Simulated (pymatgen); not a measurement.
# MnAl₁₂ seen with X-rays and with neutrons

MnAl₁₂, cubic, space group Im3̄ (No. 204); a = 7.404 Å (computed by DFT). The two patterns below are simulations from the same structure, for Cu Kα radiation (1.5418 Å) and neutrons of 1 Å (without magnetic scattering). The axis Q = 4π sin θ/λ doesn’t depend on the wavelength, so lines of the same planes stand at the same place.

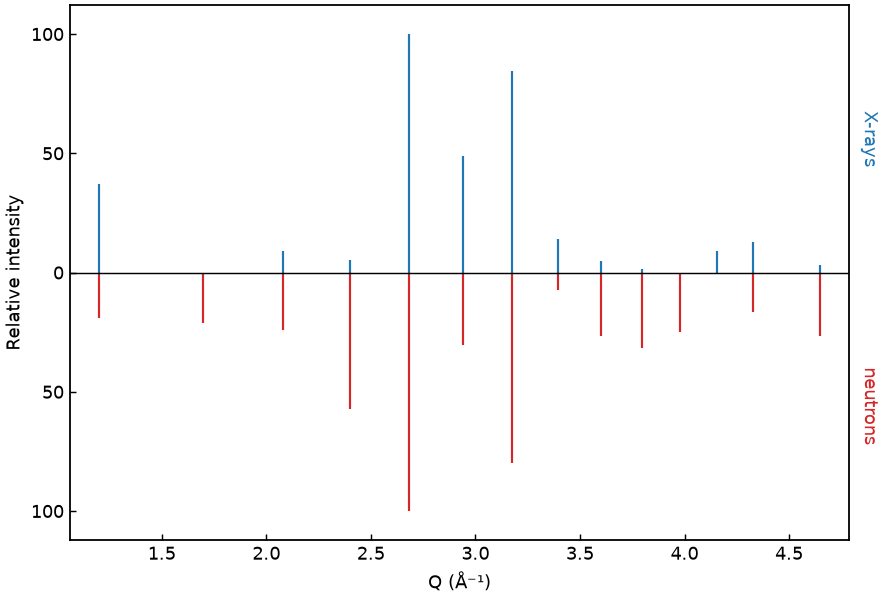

(301), at d = 2.341 Å, is the strongest line with both in the range shown. (220) goes from 5 % with X-rays to 57 % with neutrons. X-rays scatter from electrons, so Mn with 25 of them outweighs Al with 13, and the atoms' scattering falls off towards high Q. Neutrons scatter from nuclei, without such a fall-off, and with scattering lengths that have nothing to do with the number of electrons: −3.7 fm for Mn and 3.4 fm for Al. The negative sign of Mn means a phase opposite to that of the other nuclei. The X-ray pattern was computed with B factors of 0.3 to 0.4 Å², the neutron pattern with B factors of 0.4 to 0.5 Å². Both patterns are scaled to their strongest line in the range shown; lines under about 1 % are missing. Whether MnAl₁₂ takes this structure at room conditions isn't tested here.

Wall times of the underlying runs (pymatgen, MnAl12), all on 1 thread of Arm Neoverse V1, shared host:

| run | wall time |
| --- | --- |
| X-ray powder pattern | 1.5 s |
| neutron powder pattern | 1.4 s |
